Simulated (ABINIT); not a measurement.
Two runs on LiNbO3 (R3c).

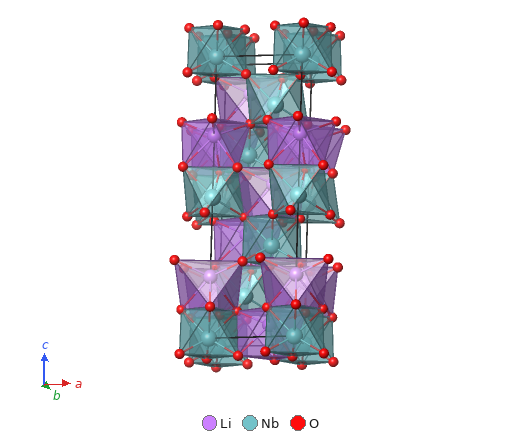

The structure (lithium purple, niobium teal, oxygen red). Some periodic images of atoms are drawn too.

The structure is trigonal, space group R3c (No. 161). The conventional cell has a = 5.152 Å, b = 5.152 Å, c = 13.869 Å, α = 90.00°, β = 90.00°, γ = 120.00°. Nearest to Li lie 6 O at 2.07 to 2.24 Å. Nearest to Nb lie 6 O at 1.88 to 2.13 Å. O has 2 Nb at 1.88 to 2.13 Å and 2 Li at 2.07 to 2.24 Å nearest. Farther neighbours and most contacts between anions are not listed.

```
Li Nb O
1.0
     2.57580    1.48714    4.62300
    -2.57580    1.48714    4.62300
     0.00000   -2.97428    4.62300
Li Nb O
2 2 6
Cartesian
  0.0000 0.0000 3.9041
  0.0000 0.0000 10.8386
  0.0000 0.0000 0.0008
  0.0000 0.0000 6.9353
  -0.6338 -1.4403 5.5026
  1.5642 0.1713 5.5026
  -0.9305 1.2690 5.5026
  -1.6453 -0.2181 7.8141
  0.6338 1.5340 7.8141
  1.0116 -1.3159 7.8141
```

The cell and positions come from the Crystallography Open Database and are kept as given unless a step says otherwise.

The first (ABINIT, G0W0 on PBE, norm-conserving files, 2×2×2 mesh, 95 bands, screening to 50.3 eV, Godby-Needs plasmon pole) moved the gap on the mesh from 3.62 eV to 5.42 eV.

**Question.** What gap does the second give (ABINIT, G0W0 on PBE, norm-conserving files, 2×2×2 mesh, 260 bands, screening to 120.8 eV, Godby-Needs plasmon pole)?

5.04 eV, that is −0.39 eV from the first. More bands and a higher cutoff deepen the correlation part, unequally for the two edges.

The 2×2×2 mesh is coarse for this cell, which bears on the long-range parts of exchange and screening.

The many-body steps are scalar-relativistic: spin-orbit coupling is not in them.

Measured cost of this study's runs, whether or not they are used above (ABINIT, PBE, LiNbO3, 10 atoms, cutoff 37 Ha), on shared hosts:

| run | k-mesh | bands | screening cutoff | frequencies | hardware | wall time |
| --- | --- | --- | --- | --- | --- | --- |
| SCF | 4×4×4 | – | – | – | 8 MPI ranks of Arm Neoverse V2 | 53 s |
| states at fixed density | 2×2×2 | 574 | – | – | 4 MPI ranks × 2 threads of Arm Neoverse V2 | 3.9 min |
| screening | 2×2×2 | 95 | 1.9 Ha | plasmon pole | 8 MPI ranks of Arm Neoverse V2 | 14 s |
| G0W0 self-energy | 2×2×2 | 95 | 1.9 Ha | plasmon pole | 8 MPI ranks of Arm Neoverse V2 | 4.5 s |
| screening | 2×2×2 | 260 | 4.4 Ha | plasmon pole | 8 MPI ranks of Arm Neoverse V2 | 51 s |
| G0W0 self-energy | 2×2×2 | 260 | 4.4 Ha | plasmon pole | 8 MPI ranks of Arm Neoverse V2 | 17 s |

Each time is that of one step. Some steps read the files of earlier runs, which need not all be listed here.

[Paths, hosts, dates, memory and timing lines, banners, echoed tables and standing remarks are left out of the program output.]

[Logs are printed without paths, hosts, clocks, repeated set-up lines and the standing remarks that a program may print on its own settings, such as how far it seeks lower states.]

[Runs of the session that timed out or met a known fault of the program may be left out.]

[Hosts, paths, dates, database ids (printed as entryN), source tags and the programs' standing remarks are cut or masked in the printed files.]

[G0W0 gaps are taken among the corrected bands and points alone; a level outside them can change the order at an edge.]

[Where the unnamed code stands beside ABINIT at settings called matched, ABINIT's density can come from a denser mesh and the files from another edition; pairs whose starting gaps differed by over 0.03 eV were left out, so agreement reads better than it is.]
